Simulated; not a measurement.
Single-point calculation of VRu

The run: single-point calculation of VRu (P4/mmm, 2 atoms in the cell). Method and program: DFT PBE, scalar-relativistic, plane waves, PAW, spin-polarised.

The structure derives from an entry of the Crystallography Open Database.

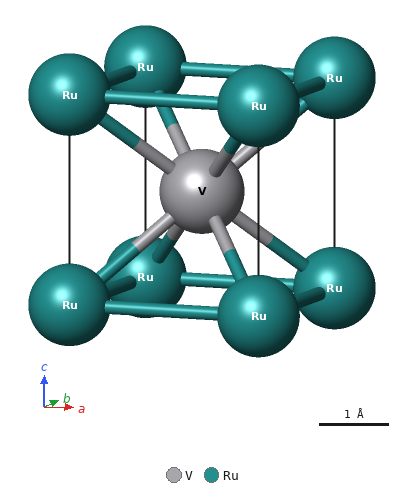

*The input geometry (ball-and-stick view of the cell of the calculation, seen slightly off an axis).*

## Summary

```csv
quantity,value
outcome,converged
space group (tolerance 0.01 Å),P4/mmm (123)
electrons treated,29
free energy,−8791.5539 eV
Fermi energy,20.653 eV
gap on the k-point mesh,none (metallic)
net moment of the cell,0.00 μB
integrated absolute moment,0.00 μB
pressure,0.71 GPa
largest force (length of the vector),under 0.001 eV/Å
hardware,"1 thread of Arm Neoverse V1, 24 GiB of memory available, shared host"
wall time,13 s
peak memory,0.33 GiB
```

## Remarks

Warnings of the run: some starting moments were not kept.

## Input file
```yaml
crystal:
  lattice:
    - [2.96, 0.0, 0.0]
    - [0.0, 2.96, 0.0]
    - [0.0, 0.0, 3.09]
  atoms:
    - { symbol: V, position: [0.5, 0.5, 0.5], spin: 2.0 }
    - { symbol: Ru, position: [0.0, 0.0, 0.0] }
basis:
  ecutwfc: 420
kpoints:
  mp_grid: { grid: [6, 6, 6] }
hamiltonian:
  xc: pbe
scf:
  occupations: { method: gaussian, width: 0.1 }
output:
  forces: true
  stress: true
  eigenvalues: true
  populations: true
magnetization:
  spin_polarized: true
```

Command:
```bash
dft run input.yaml --threads 1 --pin off --max-ram 2560MiB --backend cpu --events-out ev --progress --plain --runs-dir out
```

## Log
```
Engine: dft, aarch64-unknown-linux-gnu
Pseudopotentials: kind: paw
Pseudopotential: V, paw, valence charge 13, recommended cutoff 420 eV (normal), V.paw
Pseudopotential: Ru, paw, valence charge 16, recommended cutoff 420 eV (normal), Ru.paw
Functional definition: PBE
  parameter kappa = 0.804
  parameter beta = 0.06672455060314922
  exchange = pbe_x(kappa = kappa, mu = beta*pi^2/3)
  correlation = pbe_c(beta = beta)
Crystal: 2 atoms, lattice volume = 27.073 Å³
Basis set: ecut = 420 eV, 511 PW (Γ), exchange–correlation on 40×40×48 points (8 copies of the dense FFT grid, shifted against one another)
Bands: 20, of which v1, the nominal top of the filled ones, is band 15 counted from 1 (14 counted from 0)
Symmetry: 16 space group operations
Space group: P4/mmm (ITA 123), of the structure as read, at distance tolerance 3.0e-5 Å
Magnetic group: BNS 123.339 (UNI 999), of the structure as read, at distance tolerance 3.0e-5 Å
k-points: 40 of 216
Non-local potential: V, projectors of the file, l = 0: 3, l = 1: 2, l = 2: 3, l = 3: 1
Non-local potential: Ru, projectors of the file, l = 0: 3, l = 1: 2, l = 2: 2, l = 3: 1
PAW form: soft (Blöchl's): semilocal exchange-correlation on the pseudo side does not see the compensation charge
PAW one-centre angular grid: V, 590 points (default); XC on 64 Gauss nodes
PAW one-centre angular grid: Ru, 590 points (default); XC on 64 Gauss nodes
Initial density: superposition of atomic densities (chi_scale 0.1, normalization cell)
Starting moments: Σ|m| = 2 μB on 1 of 2 sites
Initial wavefunctions: pseudopotential atomic-orbital guess
Functional: x = pbe(κ = 0.804, μ = 0.2195149727645171), c = pbe(β = 0.06672455060314922)
SCF iter   1: F=—  HF=-8793.293917 eV  |F-HF|=—  |Δ(HF+E_count)|=         —  Δρ=1.21e-1 (↑1.21e-1 ↓8.70e-2)  dr2=4.54e0  dr2_m=1.71e0  M=0.345 μB ∫|m|=0.476 μB  β_m=0.30  ethr=3.10e-3  ⟨swp⟩=5.0  Hψ=6251  notcnv=0
Mixer restart at iter 1: flushing history
preconditioner: auto → none  [metal: Δε(μ)=0.013 eV  Ē_g=5.845 eV  σ=0.100 eV  W_gap=0.07  n_scr=6 (ndim 8)  ℏωp=25.7 eV  f_vac=0.000  D(μ)=2.25/eV (n_scr^D=26)  sad-step TF]
SCF iter   2: F=—  HF=-8792.065398 eV  |F-HF|=—  |Δ(HF+E_count)|=    1.23e0  Δρ=7.66e-2 (↑7.66e-2 ↓5.68e-2)  dr2=1.68e0  dr2_m=7.30e-1  M=0.434 μB ∫|m|=0.540 μB  β_m=0.55  ethr=3.10e-3  ⟨swp⟩=2.7  Hψ=3392  notcnv=0  defer=60
SCF iter   3: F=—  HF=-8791.514147 eV  |F-HF|=—  |Δ(HF+E_count)|=   5.51e-1  Δρ=1.46e-2 (↑9.43e-3 ↓1.46e-2)  dr2=2.74e-2  dr2_m=2.89e-2  M=0.417 μB ∫|m|=0.508 μB  β_m=0.77  ethr=3.10e-3  ⟨swp⟩=2.1  Hψ=2878  notcnv=0  defer=60
SCF iter   4: F=—  HF=-8791.573152 eV  |F-HF|=—  |Δ(HF+E_count)|=   5.90e-2  Δρ=2.11e-2 (↑2.11e-2 ↓8.41e-3)  dr2=2.86e-1  dr2_m=1.26e-2  M=0.250 μB ∫|m|=0.305 μB  β_m=0.77  ethr=9.46e-5  ⟨swp⟩=2.1  Hψ=3747  notcnv=0  defer=53
SCF iter   5: F=—  HF=-8791.564484 eV  |F-HF|=—  |Δ(HF+E_count)|=   8.67e-3  Δρ=1.03e-2 (↑6.32e-3 ↓1.03e-2)  dr2=8.62e-2  dr2_m=4.16e-3  M=0.229 μB ∫|m|=0.287 μB  β_m=0.63  ethr=9.46e-5  ⟨swp⟩=2.2  Hψ=3136  notcnv=0  defer=48
SCF iter   6: F=—  HF=-8791.553382 eV  |F-HF|=—  |Δ(HF+E_count)|=   1.11e-2  Δρ=3.18e-3 (↑3.18e-3 ↓3.10e-3)  dr2=2.21e-4  dr2_m=2.38e-3  M=0.204 μB ∫|m|=0.248 μB  β_m=0.81  ethr=9.46e-5  ⟨swp⟩=2.3  Hψ=2944  notcnv=0  defer=47
SCF iter   7: F=—  HF=-8791.553914 eV  |F-HF|=—  |Δ(HF+E_count)|=   5.32e-4  Δρ=1.89e-3 (↑1.89e-3 ↓8.66e-4)  dr2=1.38e-3  dr2_m=1.55e-4  M=0.106 μB ∫|m|=0.122 μB  β_m=0.79  ethr=7.60e-7  ⟨swp⟩=2.2  Hψ=2854  notcnv=0  defer=48
SCF iter   8: F=—  HF=-8791.553814 eV  |F-HF|=—  |Δ(HF+E_count)|=   1.00e-4  Δρ=1.08e-3 (↑1.08e-3 ↓5.54e-4)  dr2=1.78e-4  dr2_m=1.52e-4  M=0.094 μB ∫|m|=0.108 μB  β_m=0.89  ethr=7.60e-7  ⟨swp⟩=2.0  Hψ=2724  notcnv=0  defer=48
SCF iter   9: F=—  HF=-8791.553896 eV  |F-HF|=—  |Δ(HF+E_count)|=   8.22e-5  Δρ=4.54e-4 (↑2.84e-4 ↓4.54e-4)  dr2=5.26e-5  dr2_m=2.76e-5  M=0.042 μB ∫|m|=0.046 μB  β_m=0.95  ethr=6.14e-7  ⟨swp⟩=2.2  Hψ=2467  notcnv=0  defer=48
SCF iter  10: F=—  HF=-8791.553911 eV  |F-HF|=—  |Δ(HF+E_count)|=   1.43e-5  Δρ=2.10e-4 (↑2.10e-4 ↓7.80e-5)  dr2=1.72e-5  dr2_m=2.70e-6  M=0.004 μB ∫|m|=0.005 μB  β_m=0.97  ethr=1.81e-7  ⟨swp⟩=2.0  Hψ=2495  notcnv=0  defer=47
SCF iter  11: F=—  HF=-8791.553911 eV  |F-HF|=—  |Δ(HF+E_count)|=   6.19e-7  Δρ=1.76e-4 (↑8.21e-5 ↓1.76e-4)  dr2=5.24e-6  dr2_m=3.60e-6  M=-0.010 μB ∫|m|=0.013 μB  β_m=0.93  ethr=5.92e-8  ⟨swp⟩=2.0  Hψ=2477  notcnv=0  defer=47
SCF iter  12: F=—  HF=-8791.553912 eV  |F-HF|=—  |Δ(HF+E_count)|=   9.99e-7  Δρ=1.04e-4 (↑2.82e-5 ↓1.04e-4)  dr2=3.10e-6  dr2_m=9.18e-7  M=-0.005 μB ∫|m|=0.007 μB  β_m=0.97  ethr=1.81e-8  ⟨swp⟩=2.0  Hψ=2111  notcnv=0  defer=47
SCF iter  13: F=—  HF=-8791.553912 eV  |F-HF|=—  |Δ(HF+E_count)|=   1.01e-7  Δρ=1.95e-5 (↑1.95e-5 ↓1.19e-5)  dr2=3.57e-8  dr2_m=5.10e-8  M=-0.002 μB ∫|m|=0.002 μB  β_m=0.98  ethr=1.07e-8  ⟨swp⟩=2.4  Hψ=2351  notcnv=0  defer=47
SCF iter  14: F=—  HF=-8791.553912 eV  |F-HF|=—  |Δ(HF+E_count)|=   6.02e-8  Δρ=7.25e-6 (↑7.25e-6 ↓4.01e-6)  dr2=4.35e-8  dr2_m=1.02e-9  M=-0.000 μB ∫|m|=0.000 μB  β_m=0.95  ethr=1.23e-10  ⟨swp⟩=2.2  Hψ=2801  notcnv=0  defer=47
SCF iter  15: F=—  HF=-8791.553912 eV  |F-HF|=—  |Δ(HF+E_count)|=  7.49e-10  Δρ=1.13e-6 (↑7.98e-7 ↓1.13e-6)  dr2=9.42e-11  dr2_m=1.94e-10  M=-0.000 μB ∫|m|=0.000 μB  β_m=0.94  ethr=1.23e-10  ⟨swp⟩=2.1  Hψ=2088  notcnv=0  defer=47
SCF iter  16: F=-8791.553912 eV  HF=-8791.553912 eV  |F-HF|=4.53e-10  |Δ(HF+E_count)|=  2.07e-10  Δρ=5.85e-7 (↑5.05e-7 ↓5.85e-7)  dr2=5.07e-10  dr2_m=2.31e-12  M=-0.000 μB ∫|m|=0.000 μB  ethr=1.00e-12  ⟨swp⟩=3.5  Hψ=5293  notcnv=0
SCF 1 converged in 16 iterations: F = -8791.553912 eV  dr2 = 5.07e-10
  greatest PAW one-centre occupation: 1.000 electrons in one spin orbital (limit 2), on the V atom at site 0 (counted from 0), in its partial waves of l = 0
Starting moments: Σ|m| = 6 μB on 2 of 2 sites
SCF iter   1: F=—  HF=-8790.845451 eV  |F-HF|=—  |Δ(HF+E_count)|=         —  Δρ=2.13e-1 (↑2.13e-1 ↓1.47e-1)  dr2=1.20e1  dr2_m=6.42e0  M=1.813 μB ∫|m|=1.815 μB  β_m=0.30  ethr=3.10e-3  ⟨swp⟩=5.0  Hψ=5874  notcnv=0
preconditioner: auto → none  [metal: Δε(μ)=0.033 eV  Ē_g=5.626 eV  σ=0.100 eV  W_gap=0.18  n_scr=6 (ndim 8)  ℏωp=25.7 eV  f_vac=0.000  D(μ)=2.85/eV (n_scr^D=32)  sad-step TF]
SCF iter   2: F=—  HF=-8790.697345 eV  |F-HF|=—  |Δ(HF+E_count)|=   1.48e-1  Δρ=1.70e-1 (↑1.70e-1 ↓1.10e-1)  dr2=2.10e0  dr2_m=4.55e0  M=1.201 μB ∫|m|=1.214 μB  β_m=0.30  ethr=3.10e-3  ⟨swp⟩=2.2  Hψ=3354  notcnv=0  defer=72
SCF iter   3: F=—  HF=-8790.965496 eV  |F-HF|=—  |Δ(HF+E_count)|=   2.68e-1  Δρ=1.02e-1 (↑1.02e-1 ↓9.08e-2)  dr2=1.33e0  dr2_m=2.09e0  M=1.232 μB ∫|m|=1.245 μB  β_m=0.30  ethr=3.10e-3  ⟨swp⟩=2.4  Hψ=2927  notcnv=0  defer=70
SCF iter   4: F=—  HF=-8791.140391 eV  |F-HF|=—  |Δ(HF+E_count)|=   1.75e-1  Δρ=7.09e-2 (↑6.60e-2 ↓7.09e-2)  dr2=2.23e-2  dr2_m=1.15e0  M=1.151 μB ∫|m|=1.163 μB  β_m=0.30  ethr=3.10e-3  ⟨swp⟩=2.0  Hψ=2472  notcnv=0  defer=65
SCF iter   5: F=—  HF=-8791.314918 eV  |F-HF|=—  |Δ(HF+E_count)|=   1.75e-1  Δρ=5.37e-2 (↑5.37e-2 ↓5.01e-2)  dr2=7.30e-3  dr2_m=6.68e-1  M=1.046 μB ∫|m|=1.060 μB  β_m=0.30  ethr=7.70e-5  ⟨swp⟩=2.0  Hψ=2645  notcnv=0  defer=68
SCF iter   6: F=—  HF=-8791.408289 eV  |F-HF|=—  |Δ(HF+E_count)|=   9.34e-2  Δρ=3.93e-2 (↑3.93e-2 ↓3.88e-2)  dr2=3.74e-4  dr2_m=3.78e-1  M=0.978 μB ∫|m|=0.994 μB  β_m=0.30  ethr=2.52e-5  ⟨swp⟩=1.6  Hψ=2252  notcnv=0  defer=68
SCF iter   7: F=—  HF=-8791.461931 eV  |F-HF|=—  |Δ(HF+E_count)|=   5.36e-2  Δρ=2.94e-2 (↑2.94e-2 ↓2.94e-2)  dr2=2.92e-4  dr2_m=2.15e-1  M=0.931 μB ∫|m|=0.950 μB  β_m=0.30  ethr=1.29e-6  ⟨swp⟩=2.1  Hψ=2650  notcnv=0  defer=68
SCF iter   8: F=—  HF=-8791.492259 eV  |F-HF|=—  |Δ(HF+E_count)|=   3.03e-2  Δρ=2.26e-2 (↑2.26e-2 ↓2.25e-2)  dr2=6.58e-5  dr2_m=1.26e-1  M=0.887 μB ∫|m|=0.910 μB  β_m=0.30  ethr=1.01e-6  ⟨swp⟩=2.0  Hψ=2664  notcnv=0  defer=68
Mixer restart at iter 8: flushing history
spin-set hold released at iteration 8 (site moments contracting): the magnetisation degrees of freedom join the quasi-Newton model from the next iteration; the mixer history was flushed
SCF iter   9: F=—  HF=-8791.510150 eV  |F-HF|=—  |Δ(HF+E_count)|=   1.79e-2  Δρ=1.80e-2 (↑1.80e-2 ↓1.77e-2)  dr2=1.58e-4  dr2_m=7.89e-2  M=0.839 μB ∫|m|=0.867 μB  β_m=0.56  ethr=2.27e-7  ⟨swp⟩=2.2  Hψ=2748  notcnv=0  defer=68
SCF iter  10: F=—  HF=-8791.550093 eV  |F-HF|=—  |Δ(HF+E_count)|=   3.99e-2  Δρ=1.07e-2 (↑7.38e-3 ↓1.07e-2)  dr2=1.02e-1  dr2_m=5.71e-3  M=0.620 μB ∫|m|=0.696 μB  β_m=0.42  ethr=2.27e-7  ⟨swp⟩=3.4  Hψ=3697  notcnv=0  defer=68
SCF iter  11: F=—  HF=-8791.544428 eV  |F-HF|=—  |Δ(HF+E_count)|=   5.66e-3  Δρ=5.92e-3 (↑5.92e-3 ↓3.06e-3)  dr2=5.73e-3  dr2_m=4.52e-3  M=0.574 μB ∫|m|=0.656 μB  β_m=0.71  ethr=2.27e-7  ⟨swp⟩=2.9  Hψ=3633  notcnv=0  defer=64
SCF iter  12: F=—  HF=-8791.547542 eV  |F-HF|=—  |Δ(HF+E_count)|=   3.11e-3  Δρ=4.69e-3 (↑4.69e-3 ↓2.17e-3)  dr2=3.22e-3  dr2_m=2.80e-3  M=0.489 μB ∫|m|=0.575 μB  β_m=0.51  ethr=2.27e-7  ⟨swp⟩=2.3  Hψ=3072  notcnv=0  defer=56
SCF iter  13: F=—  HF=-8791.550765 eV  |F-HF|=—  |Δ(HF+E_count)|=   3.22e-3  Δρ=2.41e-3 (↑2.41e-3 ↓1.89e-3)  dr2=2.38e-4  dr2_m=1.11e-3  M=0.356 μB ∫|m|=0.434 μB  β_m=0.81  ethr=2.27e-7  ⟨swp⟩=2.9  Hψ=3048  notcnv=0  defer=55
SCF iter  14: F=—  HF=-8791.552757 eV  |F-HF|=—  |Δ(HF+E_count)|=   1.99e-3  Δρ=1.62e-3 (↑9.93e-4 ↓1.62e-3)  dr2=1.90e-4  dr2_m=3.52e-4  M=0.178 μB ∫|m|=0.234 μB  β_m=0.90  ethr=2.27e-7  ⟨swp⟩=3.0  Hψ=3293  notcnv=0  defer=44
SCF iter  15: F=—  HF=-8791.553592 eV  |F-HF|=—  |Δ(HF+E_count)|=   8.34e-4  Δρ=7.91e-4 (↑7.91e-4 ↓4.67e-4)  dr2=1.11e-4  dr2_m=7.57e-5  M=0.124 μB ∫|m|=0.154 μB  β_m=0.95  ethr=2.27e-7  ⟨swp⟩=2.3  Hψ=2866  notcnv=0  defer=42
SCF iter  16: F=—  HF=-8791.553831 eV  |F-HF|=—  |Δ(HF+E_count)|=   2.39e-4  Δρ=4.05e-4 (↑4.05e-4 ↓2.66e-4)  dr2=3.26e-5  dr2_m=1.61e-5  M=0.079 μB ∫|m|=0.094 μB  β_m=0.95  ethr=2.27e-7  ⟨swp⟩=2.1  Hψ=2731  notcnv=0  defer=42
SCF iter  17: F=—  HF=-8791.553879 eV  |F-HF|=—  |Δ(HF+E_count)|=   4.80e-5  Δρ=2.34e-4 (↑2.12e-4 ↓2.34e-4)  dr2=2.78e-5  dr2_m=5.60e-6  M=0.055 μB ∫|m|=0.064 μB  β_m=0.85  ethr=1.12e-7  ⟨swp⟩=2.0  Hψ=2763  notcnv=0  defer=41
SCF iter  18: F=—  HF=-8791.553901 eV  |F-HF|=—  |Δ(HF+E_count)|=   2.26e-5  Δρ=1.36e-4 (↑7.99e-5 ↓1.36e-4)  dr2=4.62e-6  dr2_m=1.62e-6  M=0.029 μB ∫|m|=0.033 μB  β_m=0.90  ethr=9.58e-8  ⟨swp⟩=2.3  Hψ=2717  notcnv=0  defer=39
SCF iter  19: F=—  HF=-8791.553918 eV  |F-HF|=—  |Δ(HF+E_count)|=   1.72e-5  Δρ=2.96e-4 (↑2.77e-4 ↓2.96e-4)  dr2=1.24e-4  dr2_m=9.36e-7  M=0.014 μB ∫|m|=0.015 μB  β_m=0.60  ethr=1.59e-8  ⟨swp⟩=2.2  Hψ=2755  notcnv=0  defer=39  recentre
SCF iter  20: F=—  HF=-8791.553910 eV  |F-HF|=—  |Δ(HF+E_count)|=   7.97e-6  Δρ=7.36e-5 (↑7.36e-5 ↓7.16e-5)  dr2=4.03e-6  dr2_m=6.14e-7  M=0.012 μB ∫|m|=0.013 μB  β_m=0.75  ethr=1.59e-8  ⟨swp⟩=2.3  Hψ=2601  notcnv=0  defer=39
SCF iter  21: F=—  HF=-8791.553912 eV  |F-HF|=—  |Δ(HF+E_count)|=   1.87e-6  Δρ=2.74e-5 (↑2.74e-5 ↓2.43e-5)  dr2=1.63e-7  dr2_m=1.12e-7  M=0.001 μB ∫|m|=0.001 μB  β_m=0.81  ethr=1.39e-8  ⟨swp⟩=2.0  Hψ=2508  notcnv=0  defer=39
iter 22 did not close the SCF: its close was put off for a magnetic moment that had not settled (scf_convergence_deferred on its scf_iter line)
SCF iter  22: F=-8791.553912 eV  HF=-8791.553912 eV  |F-HF|=6.50e-9  |Δ(HF+E_count)|=   6.24e-8  Δρ=1.18e-5 (↑8.04e-6 ↓1.18e-5)  dr2=1.31e-8  dr2_m=2.17e-8  M=0.002 μB ∫|m|=0.002 μB  β_m=0.87  ethr=3.45e-10  ⟨swp⟩=2.8  Hψ=3609  notcnv=0
iter 23 did not close the SCF: its close was put off for a magnetic moment that had not settled (scf_convergence_deferred on its scf_iter line)
SCF iter  23: F=-8791.553912 eV  HF=-8791.553912 eV  |F-HF|=3.02e-9  |Δ(HF+E_count)|=   5.02e-8  Δρ=5.78e-6 (↑5.22e-6 ↓5.78e-6)  dr2=8.91e-9  dr2_m=5.88e-9  M=0.001 μB ∫|m|=0.001 μB  β_m=0.94  ethr=4.51e-11  ⟨swp⟩=1.0  Hψ=4687  notcnv=0
iter 24 did not close the SCF: its close was put off for a magnetic moment that had not settled (scf_convergence_deferred on its scf_iter line)
SCF iter  24: F=-8791.553912 eV  HF=-8791.553912 eV  |F-HF|=1.82e-9  |Δ(HF+E_count)|=   1.55e-8  Δρ=2.63e-6 (↑2.07e-6 ↓2.63e-6)  dr2=3.03e-9  dr2_m=7.86e-10  M=-0.000 μB ∫|m|=0.000 μB  β_m=0.97  ethr=3.07e-11  ⟨swp⟩=1.0  Hψ=4687  notcnv=0
iter 25 did not close the SCF: its close was put off for a magnetic moment that had not settled (scf_convergence_deferred on its scf_iter line)
SCF iter  25: F=-8791.553912 eV  HF=-8791.553912 eV  |F-HF|=1.33e-10  |Δ(HF+E_count)|=  9.48e-10  Δρ=9.31e-7 (↑9.31e-7 ↓8.57e-7)  dr2=3.02e-10  dr2_m=8.88e-11  M=-0.000 μB ∫|m|=0.000 μB  β_m=0.92  ethr=1.04e-11  ⟨swp⟩=1.4  Hψ=4597  notcnv=0
SCF iter  26: F=-8791.553912 eV  HF=-8791.553912 eV  |F-HF|=4.47e-10  |Δ(HF+E_count)|=  4.29e-10  Δρ=7.33e-7 (↑5.77e-7 ↓7.33e-7)  dr2=5.23e-10  dr2_m=1.21e-11  M=-0.000 μB ∫|m|=0.000 μB  ethr=1.04e-12  ⟨swp⟩=1.0  Hψ=4667  notcnv=0
SCF 2 converged in 26 iterations: F = -8791.553912 eV  dr2 = 5.23e-10
WARN: the starting moments were not kept: the SCF closed with an absolute magnetisation of 1.9e-5 μB, where they sum to 2 μB in size (1 site). That is at most 0.1 of that sum. Measured as dr2_m measures the in/out step, that magnetisation stands 2.2e-10 eV from none, at or under the dr2_threshold of 1.0e-7 eV: it is no larger than a step whose dr2_m would equal this threshold. The system may hold no moment; this SCF shows only that its start led to no more than that. To try another start: raise the starting moments (crystal.atoms[].spin, magnetization.per_species, magnetization.initial_magnetization, or on a non-collinear deck that types none of these the spinor_matrix: blocks that start its atoms; where the total moment is fixed, keep their sum and leave initial_magnetization as it is; typed ones take the place of any that the run laid by itself, positive ones on a crystal's lanthanoids without a Hubbard term where scf.initial_density.shell_occupations: [] is typed) or, if the notice of its spin-set hold's release reads "site moments contracting" or "site moments show no strong build", lengthen the hold (scf.mixing.spin_hold: { on: { confirm: 4 } }). Each may lead to a state that holds a moment. A second SCF, from the converged charge density, with the starting moments and any scf.initial_density.shell_occupations laid on it anew, would have followed, and was not run: the deck does not ask for one (magnetization.retry_lost_moments is false, the default). To let it run, set magnetization.retry_lost_moments: true and run the deck again, where that key's refused combinations let it; where memory then withholds it, that run's warning says so.
SCF converged after 16 iterations
Magnetization: -0.0000 μB (14.5000 up, 14.5000 down)
Absolute magnetization: 0.0000 μB (∫|ρ↑−ρ↓|, with the PAW one-centre terms)
Spin contamination: 0.0000 ħ² per cell (⟨S²⟩ above its minimum at these occupations)
Per-site moments (μB) at R_I (Å): [(-1.5218483263951286e-5, 1.073120553645419), (1.3626011845835663e-6, 1.073120553645419)]
Free energy (F): -8791.553912 eV
Harris-Foulkes:  -8791.553912 eV  (|F-HF|=4.53e-10)
Internal energy: -8791.538876 eV  (E = F + TS)
E sigma→0 (E₀):  -8791.546394 eV
Entropy (-TS):   -0.015036 eV (-7.518 meV/atom)
Fermi energy:    20.653098 eV
--- Per-component energies (eV) ---
  E_band       = -209.638206
  E_kinetic    = 850.327756
  E_local      = -2172.692990  (includes V_loc(G=0)·N_el)
  E_nonlocal   = 296.122045
  E_hartree    = 819.837498
  E_xc         = -321.434219
  E_vxc        = -405.168518  (∫ρ·V_xc dr)
  E_paw        = -4572.567407  (= ΣΔE_a)
  E_vpaw       = -417.901210  (= ΣTr[D̂ρ^β])
  E_aug_tail   = 0.000094  (compensation charges beyond the density's cutoff)
  E_ewald      = -3691.131652
  E_smearing   = -0.015036  (= −TS)
  E_closure    = 0.000000  (closes the sum)
  Σ components = -8791.553912   (vs F -8791.553912, Δ=0.00e0)
--- Forces (eV/Å), atoms counted from 1 ---
  atom   1  V     -0.00000000     0.00000000     0.00000000
  atom   2  Ru    -0.00000000    -0.00000000     0.00000000
  max |Σ_I F_I| component: 9.86e-30 eV/Å
--- Stress (GPa, compression-positive) ---
        1.338979       0.000000       0.000000
        0.000000       1.338979       0.000000
        0.000000       0.000000      -0.550624
  P = ⅓ Tr σ = 0.7091 GPa (7.091 kbar)
--- Band table (eV; the first three rows and the last of 80) ---
  k-point 0 ↑: bands = ["-52.5466", "-44.1468", "-22.5230", "-22.4538", "-22.4538", "-17.8842", "-17.8753", "-17.8753", "12.7245", "15.0150", "15.0966", "18.4934", "18.4934", "18.8686", "21.1043", "21.5372", "22.8240", "22.9293", "22.9293", "29.0210"]
  k-point 1 ↑: bands = ["-52.5437", "-44.1456", "-22.5512", "-22.4466", "-22.4466", "-17.9241", "-17.8803", "-17.8803", "13.2680", "15.3583", "15.3874", "18.4857", "18.4857", "19.0557", "20.6373", "21.6273", "22.1919", "22.1919", "22.5541", "27.2351"]
  k-point 2 ↑: bands = ["-52.5378", "-44.1431", "-22.6072", "-22.4321", "-22.4321", "-18.0030", "-17.8904", "-17.8904", "14.6100", "16.0554", "16.2201", "18.5282", "18.5282", "19.5448", "19.5469", "21.0027", "21.0027", "21.7896", "21.9028", "24.2754"]
  k-point 39 ↓: bands = ["-52.5000", "-44.1041", "-22.6187", "-22.6187", "-22.5975", "-18.0625", "-18.0625", "-18.0079", "16.3582", "16.5486", "16.5486", "18.4015", "18.6143", "18.6143", "20.8201", "21.1436", "22.1869", "22.3609", "30.0541", "30.0541"]
--- Löwdin populations: 2 sites ---
  site symbol       q [e]    m [muB]
     0      V     12.6267    -0.0000
     1     Ru     16.1260     0.0000
  spilling = 0.008526 (of n_electrons = 29.000000)
```

## File populations.tsv
```
# site	symbol	l	j	q_up	q_dn
# orbitals = lowdin
# n_electrons = 29.000000
# spilling = 0.008526
0	V	0_3S	-	0.992084	0.992084
0	V	0_4S	-	0.397696	0.397696
0	V	1_3P	-	2.996598	2.996598
0	V	2_3D	-	1.926985	1.927002
1	Ru	0_4S	-	0.976854	0.976854
1	Ru	0_5S	-	0.422577	0.422577
1	Ru	1_4P	-	2.995278	2.995278
1	Ru	2_4D	-	3.668289	3.668287
```
